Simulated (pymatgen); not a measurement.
# Powder pattern of SiO₂

SiO₂ is trigonal, space group P3₂21 (No. 154). The X-ray powder pattern was calculated from the crystal structure from 0° to 70° for Cu Kα₁ radiation (1.5406 Å) (kinematic theory, neutral, spherical atoms, B factors of 0.5 to 0.7 Å²). Lines under 1 % of the strongest are left out.

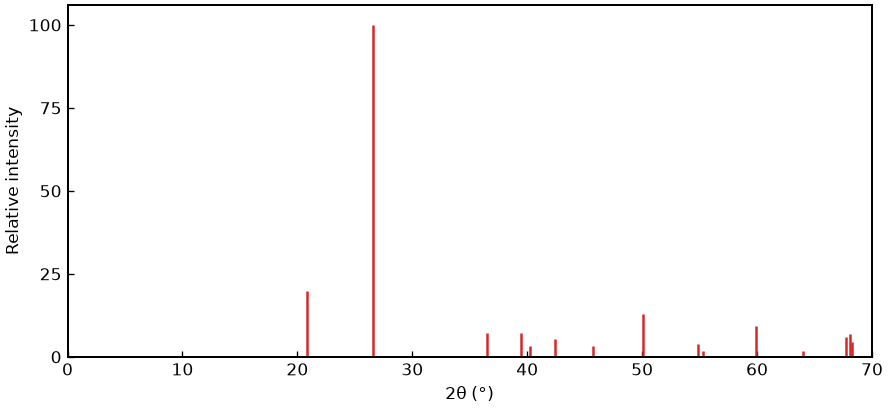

**Which spacing of lattice planes gives the strongest line?** d = λ / (2 sin θ) = 1.5406 / (2 × sin 13.310°) = 3.346 Å; the planes are (011).

**Where would the line at 20.85° stand with Cr Kα radiation (2.291 Å)?** The spacing stays at 4.258 Å, so sin θ = 2.291 / (2 × 4.258) = 0.2690 and 2θ = 31.2°.

**(100) stands at 20.85° and (011) at 26.62°. What are a and c of this trigonal cell?** (100) gives a = d√(4(h² + hk + k²)/3) = 4.258 × 1.155 = 4.92 Å. With it (011), at d = 3.345 Å, leaves l²/c² = 1/d² − 4(h² + hk + k²)/(3a²) = 0.0342 Å⁻², so c = 5.41 Å.

Cost of the run (pymatgen, X-ray powder pattern, SiO2): 2.1 s of wall time on 1 thread of Arm Neoverse N1, shared host.
